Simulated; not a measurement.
## AlBiS3 (model structure): what the settings do to the optical spectrum

Aim: to see which settings the spectrum of AlBiS3 (model structure) depends on, and what each costs. The structure is a model built here, which may or may not match a known phase. It was built so: All Fe replaced by Al and O replaced by S in the R-3m structure of FeBiO3.

Main program and level: unnamed code; DFT, PBE, plane-wave PAW, default files, scalar-relativistic, independent-particle optical response without local fields.

## 1. Starting point

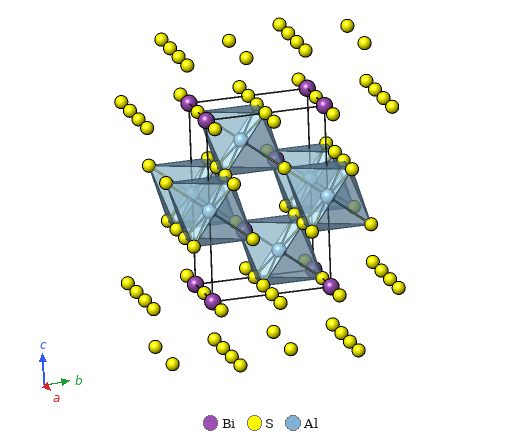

The cell as given, slightly off an axis (bismuth purple, sulfur yellow, aluminium light blue). This picture shows the conventional cell, with its axes. Some periodic images of atoms are drawn too.

## 2. Relaxation

The structure was built or cut out here, so it is relaxed before any spectrum is computed.

This step: DFT, PBE, plane-wave PAW, default files, scalar-relativistic, relaxation.

Contents of input.yaml:

```yaml
crystal:
  lattice:
    - [3.34049212, 1.92863403, 2.7561132]
    - [-3.34049212, 1.92863403, 2.7561132]
    - [0.0, -3.85726806, 2.7561132]
  atoms:
    - { symbol: Bi, position: [0.0, 0.0, 0.0] }
    - { symbol: S, position: [0.5, 0.5, 0.0] }
    - { symbol: S, position: [0.5, 0.0, 0.5] }
    - { symbol: S, position: [0.0, 0.5, 0.5] }
    - { symbol: Al, position: [0.5, 0.5, 0.5] }
kpoints:
  mp_grid: { grid: [5, 5, 5] }
scf:
  occupations: { method: fermi_dirac, width: 0.05 }
hamiltonian:
  xc: pbe
  pseudopotentials: { kind: paw }
output:
  forces: true
  stress: true
relax:
  f_tol: 0.02
  max_steps: 50
  cell: {}
```

Run with:

```sh
dft run input.yaml --threads 2 --pin off --max-ram 5120MiB --backend cpu --events-out ev --progress --plain --runs-dir out
```

Numbers of over 12 decimals in the logs are rounded to 6 here.

The program printed:

```text
Engine: dft, aarch64-unknown-linux-gnu
Pseudopotentials: kind: paw
Pseudopotential: Bi, paw, valence charge 15, recommended cutoff 420 eV (normal), Bi.paw
Pseudopotential: S, paw, valence charge 6, recommended cutoff 420 eV (normal), S.paw
Pseudopotential: Al, paw, valence charge 3, recommended cutoff 420 eV (normal), Al.paw
Functional definition: PBE
  parameter kappa = 0.804
[...]
cell:  # Å, volume = 101.6901 Å³
    - [3.300469, 1.905527, 2.694862]
    - [-3.300469, 1.905527, 2.694862]
    - [0, -3.811054, 2.694862]
  atoms:
    - { symbol: Bi, position: [0, 0, 0] }
    - { symbol: S, position: [0.5, 0.5, -5.551115123125783e-17] }
    - { symbol: S, position: [0.5, 0.0, 0.5] }
    - { symbol: S, position: [0.0, 0.5, 0.5] }
    - { symbol: Al, position: [0.500000, 0.500000, 0.5] }
[key lines of the parts left out:]
SCF converged after 6 iterations
Free energy (F): -15641.622262 eV
Fermi energy:    8.423364 eV
P = ⅓ Tr σ = -0.0029 GPa (-0.029 kbar)
```

Elapsed: 7.1 s, on 2 threads of Arm Neoverse V1, shared host; peak memory 0.38 GiB.

Relaxation path:

```
step  energy less that of the first step (eV)  largest force component (eV/Å)  pressure (GPa)  volume (Å³)
   1                                   0.0000                          0.0000           -3.30       106.54
   2                                  -0.0529                          0.0000           -0.55       102.42
   3                                  -0.0543                          0.0000            0.05       101.63
   4                                  -0.0543                          0.0000            0.00       101.69
  5*                                  -0.0537                          0.0000            0.00       101.69
```

Relaxation steps marked * repeat the geometry before them on a plane-wave basis chosen anew for their cell, so energy and pressure can jump there.

The run keeps the 12 symmetry operations that it works with, so distortions that break them were not tested.

```
     cell as run  before  after  change
           a (Å)   4.741  4.668  -1.5 %
           b (Å)   4.741  4.668  -1.5 %
           c (Å)   4.741  4.668  -1.5 %
           α (°)   89.60  90.00  +0.4 %
           β (°)   89.60  90.00  +0.4 %
           γ (°)   89.60  90.00  +0.4 %
volume (Å³/atom)   21.31  20.34  -4.6 %
```

The relaxed structure:

```cif
data_structure
_symmetry_space_group_name_H-M 'P 1'
_symmetry_Int_Tables_number 1
_cell_length_a 4.6676
_cell_length_b 4.6676
_cell_length_c 4.6676
_cell_angle_alpha 89.999
_cell_angle_beta 89.999
_cell_angle_gamma 89.999
_cell_volume 101.69
loop_
_atom_site_label
_atom_site_type_symbol
_atom_site_fract_x
_atom_site_fract_y
_atom_site_fract_z
_atom_site_occupancy
Bi1 Bi 0.00000 0.00000 0.00000 1
S2 S 0.50000 0.50000 0.00000 1
S3 S 0.50000 0.00000 0.50000 1
S4 S 0.00000 0.50000 0.50000 1
Al5 Al 0.50000 0.50000 0.50000 1
```

The relaxation ends with a pressure of 0.00 GPa.

## 3. Spectrum

With the density converged, the vertical transitions are summed over the zone.

This step: DFT, PBE, plane-wave PAW, default files, scalar-relativistic, independent-particle optical response without local fields.

Contents of input.yaml:

```yaml
crystal:
  lattice:
    - [3.3004691833, 1.9055267714, 2.6948617612]
    - [-3.3004691833, 1.9055267714, 2.6948617612]
    - [0.0, -3.8110535429, 2.6948617612]
  atoms:
    - { symbol: Bi, position: [0.0, 0.0, 0.0] }
    - { symbol: S, position: [0.5, 0.5, 0.0] }
    - { symbol: S, position: [0.5, 0.0, 0.5] }
    - { symbol: S, position: [0.0, 0.5, 0.5] }
    - { symbol: Al, position: [0.5, 0.5, 0.5] }
kpoints:
  mp_grid: { grid: [6, 6, 6] }
scf:
  occupations: { method: fermi_dirac, width: 0.1 }
hamiltonian:
  xc: pbe
  pseudopotentials: { kind: paw }
output:
  optics:
    e_range: [0, 30]
    de: 0.05
    sigma: 0.2
    drude_damping: 0.1
    nscf_kmesh: { grid: [7, 7, 7] }
    bands: auto
```

The program printed:

```text
[...]
Crystal: 5 atoms, lattice volume = 101.690 Å³
Basis set: ecut = 420 eV, 1935 PW (Γ)
Bands: 23, of which v1, the nominal top of the filled ones, is band 18 counted from 1 (17 counted from 0)
[...]
k-points: 32 of 216
[...]
SCF 1 converged in 10 iterations: F = -15641.686497 eV  dr2 = 6.90e-13
[...]
SCF converged after 10 iterations
Free energy (F): -15641.686497 eV
[...]
Fermi energy:    8.410412 eV
[...]
(head of the table of spectra)
# intraband_term = drude
# n_periodic_directions = 3
# eps1_interband_at_0(xx yy zz xy xz yz) = 42.737316 42.737316 42.739043 0.000000 0.000000 -0.000000
# eps1_interband_at_0_completed(xx yy zz) = 42.755055 42.755055 42.756763
# k_sum = mesh_cells
# eps2_relative_error = 0.0021
# drude_weight_relative_error = 0.0111
# eps1_interband_at_0_relative_error = 0.0078
# f_sum_interband_n_eff(xx yy zz) = 33.283926 33.283926 33.284015
# f_sum_interband_n_eff_momentum_only(xx yy zz) = 30.060317 30.060317 30.060424
# fermi_ev = 8.436444
# fermi_mp_grid = 7 7 7
# fermi_mp_shift = 0 0 0
# occupation_method = fermi_dirac
# smearing_width_ev = 1e-1
# drude_damping_ev = 1e-1
# drude_plasma_energy_squared_ev2(xx yy zz xy xz yz) = 15.306166 15.306166 15.304939 0.000000 0.000000 0.000000
# drude_plasma_energy_ev(xx yy zz) = 3.912310 3.912310 3.912153
# f_sum_intraband_n_eff(xx yy zz) = 1.128835 1.128835 1.128744
# f_sum_n_eff(xx yy zz) = 34.412760 34.412760 34.412759 of n_electrons = 36.000000
```

The job ended after 1.7 min (2 threads; peak memory 1.2 GiB).

This step gave:

- main peak of the optical conductivity above 1 eV, first axis: 6.871 eV
- centre of weight of the strongest loss peak in the window: 18.94 eV
- Drude plasma energy, first axis: 3.912 eV
- bands summed: 91
- spectra valid up to: 35.36 eV
- program's estimate of the k-sum error in Im epsilon: 0.21 %
- electrons in the f-sum: 34.41

The Im ε, any direction has structure finer than the step of the table below, so its rows give means over 2.5 eV, whole bins alone (the curve runs from 0.3 to 30 eV). Peaks (eV: height): 1.95: 17.8, 2.85: 18.4, 6.80: 9.55.

Im ε, any direction against photon energy; means over each step:

```
photon energy (eV)  Im ε, any direction
               2.5                 15.0
               5.0                 5.52
               7.5                 6.92
              10.0                 2.60
              12.5                 1.79
              15.0                0.720
              17.5                0.323
              20.0                0.185
              22.5                0.111
              25.0                0.312
              27.5               0.0831
```

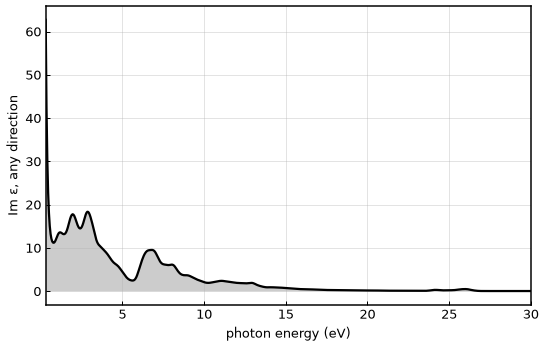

Im ε, any direction against photon energy.

## 4. Denser mesh, 10×10×10

A change of the response mesh tests the sum over the zone.

input.yaml, as its differences from that of step 3:

```diff
@@ -24,3 +24,3 @@
     drude_damping: 0.1
-    nscf_kmesh: { grid: [7, 7, 7] }
+    nscf_kmesh: { grid: [10, 10, 10] }
     bands: auto
```

The program printed:

```text
[...]
Crystal: 5 atoms, lattice volume = 101.690 Å³
Basis set: ecut = 420 eV, 1935 PW (Γ)
Bands: 23, of which v1, the nominal top of the filled ones, is band 18 counted from 1 (17 counted from 0)
[...]
k-points: 32 of 216
[...]
SCF 1 converged in 10 iterations: F = -15641.686497 eV  dr2 = 6.90e-13
[...]
SCF converged after 10 iterations
Free energy (F): -15641.686497 eV
[...]
Fermi energy:    8.410412 eV
[...]
(head of the table of spectra)
# intraband_term = drude
# n_periodic_directions = 3
[...]
# eps1_interband_at_0_completed(xx yy zz) = 42.803882 42.803882 42.804565
# k_sum = mesh_cells
# eps2_relative_error = 0.0007
# drude_weight_relative_error = 0.0057
# eps1_interband_at_0_relative_error = 0.0037
# f_sum_interband_n_eff(xx yy zz) = 33.762584 33.762584 33.762704
# f_sum_interband_n_eff_momentum_only(xx yy zz) = 30.162298 30.162298 30.162396
# fermi_ev = 8.436423
# fermi_mp_grid = 10 10 10
# fermi_mp_shift = 0 0 0
# occupation_method = fermi_dirac
# smearing_width_ev = 1e-1
# drude_damping_ev = 1e-1
[...]
# drude_plasma_energy_ev(xx yy zz) = 3.910644 3.910644 3.910482
# f_sum_intraband_n_eff(xx yy zz) = 1.127874 1.127874 1.127780
# f_sum_n_eff(xx yy zz) = 34.890458 34.890458 34.890484 of n_electrons = 36.000000
```

The job ended after 5.6 min (2 threads; peak memory 2 GiB; 8.7 min of CPU time).

Numbers from this step:

| Property | Result |
| --- | --- |
| main peak of the optical conductivity above 1 eV, first axis | 6.873 eV |
| Drude plasma energy, first axis | 3.911 eV |
| bands summed | 95 |
| spectra valid up to | 37.36 eV |
| program's estimate of the k-sum error in Im epsilon | 0.07 % |
| electrons in the f-sum | 34.89 |

The Im ε has structure finer than the step of the table below, so its rows give means over 2.5 eV, whole bins alone (the curve runs from 0.3 to 30 eV). Peaks (eV: height): base run 1.95: 17.8, 2.85: 18.4, 6.80: 9.55; denser mesh, 10×10×10 1.95: 17.8, 2.85: 18.4, 6.80: 9.54.

The runs together. Table of Im ε by photon energy; means over each step:

```
photon energy (eV)  base run  denser mesh, 10×10×10
               2.5      15.0                   15.0
               5.0      5.52                   5.52
               7.5      6.92                   6.92
              10.0      2.60                   2.60
              12.5      1.79                   1.79
              15.0     0.720                  0.720
              17.5     0.323                  0.323
              20.0     0.185                  0.185
              22.5     0.111                  0.111
              25.0     0.312                  0.312
              27.5    0.0831                 0.0831
```

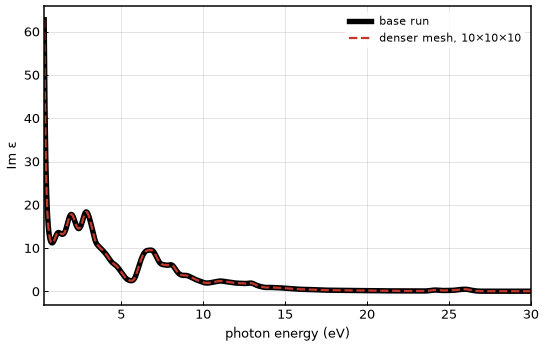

Im ε, plotted against photon energy.

The conductivity's main peak above 1 eV stays at 6.87 eV, the Drude plasma energy along the first axis stays at 3.91 eV and the centre of weight of the strongest loss peak stays at 18.9 eV, at 3.2 times the base run's time.

## 5. Line shape, Methfessel-Paxton

Only the lines' width or shape changes, not the transitions.

input.yaml, as its differences from that of step 4:

```diff
@@ -22,5 +22,6 @@
     de: 0.05
-    sigma: 0.2
+    sigma: 0.05
+    scheme: methfessel_paxton
     drude_damping: 0.1
-    nscf_kmesh: { grid: [10, 10, 10] }
+    nscf_kmesh: { grid: [7, 7, 7] }
     bands: auto
```

The program printed:

```text
[...]
Crystal: 5 atoms, lattice volume = 101.690 Å³
Basis set: ecut = 420 eV, 1935 PW (Γ)
Bands: 23, of which v1, the nominal top of the filled ones, is band 18 counted from 1 (17 counted from 0)
[...]
k-points: 32 of 216
[...]
SCF 1 converged in 10 iterations: F = -15641.686497 eV  dr2 = 6.90e-13
[...]
SCF converged after 10 iterations
Free energy (F): -15641.686497 eV
[...]
Fermi energy:    8.410412 eV
[...]
(head of the table of spectra)
# intraband_term = drude
# n_periodic_directions = 3
[...]
# eps1_interband_at_0_completed(xx yy zz) = 198.993825 198.993825 198.978315
# k_sum = mesh_cells
# eps2_relative_error = 0.0052
# drude_weight_relative_error = 0.0111
# eps1_interband_at_0_relative_error = 0.0142
# f_sum_interband_n_eff(xx yy zz) = 33.195018 33.195018 33.195134
# f_sum_interband_n_eff_momentum_only(xx yy zz) = 30.040812 30.040812 30.040934
# fermi_ev = 8.436447
# fermi_mp_grid = 7 7 7
# fermi_mp_shift = 0 0 0
# occupation_method = fermi_dirac
# smearing_width_ev = 1e-1
# drude_damping_ev = 1e-1
[...]
# drude_plasma_energy_ev(xx yy zz) = 3.912341 3.912341 3.912177
# f_sum_intraband_n_eff(xx yy zz) = 1.128853 1.128853 1.128758
# f_sum_n_eff(xx yy zz) = 34.323871 34.323871 34.323892 of n_electrons = 36.000000
```

Wall time 1.9 min (2 threads); peak memory 1.2 GiB.

Numbers from this step:

* main peak of the optical conductivity above 1 eV, first axis: 6.898 eV
* centre of weight of the strongest loss peak in the window: 18.93 eV
* Drude plasma energy, first axis: 3.912 eV
* bands summed: 90
* spectra valid up to: 35.65 eV
* program's estimate of the k-sum error in Im epsilon: 0.52 %
* electrons in the f-sum: 34.32

The Im ε has structure finer than the step of the table below, so its rows give means over 2 eV, whole bins alone (the curve runs from 0.3 to 30 eV). Peaks (eV: height): base run 1.9: 17.8, 2.9: 18.4, 6.8: 9.55; line shape, Methfessel-Paxton 1.1: 15.2, 1.8: 19.4, 2.9: 19.9, 6.9: 10.5.

The runs together. Table of Im ε by photon energy; means over each step:

```
photon energy (eV)  base run  line shape, Methfessel-Paxton
                 2      15.5                           15.7
                 4      9.36                           9.31
                 6      5.82                           5.83
                 8      5.67                           5.64
                10      2.49                           2.48
                12      2.03                           2.04
                14      1.04                           1.04
                16     0.514                          0.513
                18     0.276                          0.275
                20     0.184                          0.184
                22     0.116                          0.116
                24     0.193                          0.193
                26     0.298                          0.299
                28    0.0472                         0.0470
```

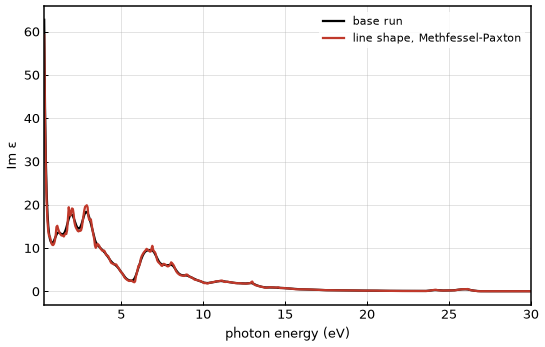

Im ε, plotted against photon energy.

The conductivity's main peak above 1 eV goes from 6.87 to 6.90 eV, the Drude plasma energy along the first axis stays at 3.91 eV and the centre of weight of the strongest loss peak stays at 18.9 eV, at about the same cost.

## 6. Bands for a narrow window

Transitions reach only as high as the empty bands summed, and the bands left out also lower the static response.

input.yaml, as its differences from that of step 5:

```diff
@@ -22,6 +22,5 @@
     de: 0.05
-    sigma: 0.05
-    scheme: methfessel_paxton
+    sigma: 0.2
     drude_damping: 0.1
     nscf_kmesh: { grid: [7, 7, 7] }
-    bands: auto
+    bands: { spectra_wanted_up_to: 5 }
```

The program printed:

```text
[...]
Crystal: 5 atoms, lattice volume = 101.690 Å³
Basis set: ecut = 420 eV, 1935 PW (Γ)
Bands: 23, of which v1, the nominal top of the filled ones, is band 18 counted from 1 (17 counted from 0)
[...]
k-points: 32 of 216
[...]
SCF 1 converged in 10 iterations: F = -15641.686497 eV  dr2 = 6.90e-13
[...]
SCF converged after 10 iterations
Free energy (F): -15641.686497 eV
[...]
Fermi energy:    8.410412 eV
[...]
(head of the table of spectra)
# intraband_term = drude
# n_periodic_directions = 3
[...]
# eps1_interband_at_0_completed(xx yy zz) = 42.753562 42.753562 42.754629
# k_sum = mesh_cells
# eps2_relative_error = 0.0027
# drude_weight_relative_error = 0.0139
# eps1_interband_at_0_relative_error = 0.0074
# f_sum_interband_n_eff(xx yy zz) = 21.604353 21.604353 21.605034
# f_sum_interband_n_eff_momentum_only(xx yy zz) = 24.036518 24.036518 24.039362
# fermi_ev = 8.436554
# fermi_mp_grid = 7 7 7
# fermi_mp_shift = 0 0 0
# occupation_method = fermi_dirac
# smearing_width_ev = 1e-1
# drude_damping_ev = 1e-1
[...]
# drude_plasma_energy_ev(xx yy zz) = 3.912554 3.912554 3.912399
# f_sum_intraband_n_eff(xx yy zz) = 1.128975 1.128975 1.128886
# f_sum_n_eff(xx yy zz) = 22.733328 22.733328 22.733921 of n_electrons = 36.000000
```

Wall time 46 s (2 threads); peak memory 0.9 GiB; 90 s of CPU time.

This step gave:

- main peak of the optical conductivity above 1 eV, first axis: 6.871 eV
- Drude plasma energy, first axis: 3.913 eV
- bands summed: 35
- spectra valid up to: 10.67 eV
- program's estimate of the k-sum error in Im epsilon: 0.27 %
- electrons in the f-sum: 22.73

The runs together. Im ε against photon energy; read off at these points:

```
photon energy (eV)  base run  bands for a narrow window
               2.0      17.7                       17.7
               2.8      18.1                       18.1
               4.0      8.95                       8.96
               6.0      4.85                       4.85
               6.8      9.55                       9.55
               8.0      6.15                       6.14
              10.0      2.10                       2.10
              12.0      1.93                          -
              14.0     0.915                          -
              16.0     0.487                          -
              18.0     0.269                          -
              20.0     0.181                          -
              22.0     0.106                          -
              24.0     0.279                          -
              26.0     0.503                          -
              28.0    0.0514                          -
              30.0    0.0494                          -
```

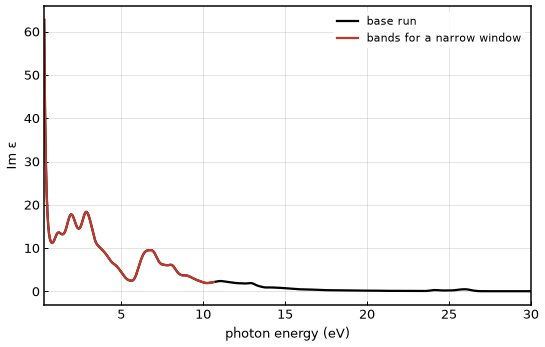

Im ε against photon energy.

The conductivity's main peak above 1 eV stays at 6.87 eV and the Drude plasma energy along the first axis stays at 3.91 eV, in 44 % of the base run's time.

(Part 1 of 2 ends here.)

[Logs are printed without paths, hosts, clocks, repeated set-up lines and the standing remarks that a program may print on its own settings, such as how far it seeks lower states.]

[Hosts, paths, dates, database ids (printed as entryN), source tags and the programs' standing remarks are cut or masked in the printed files.]
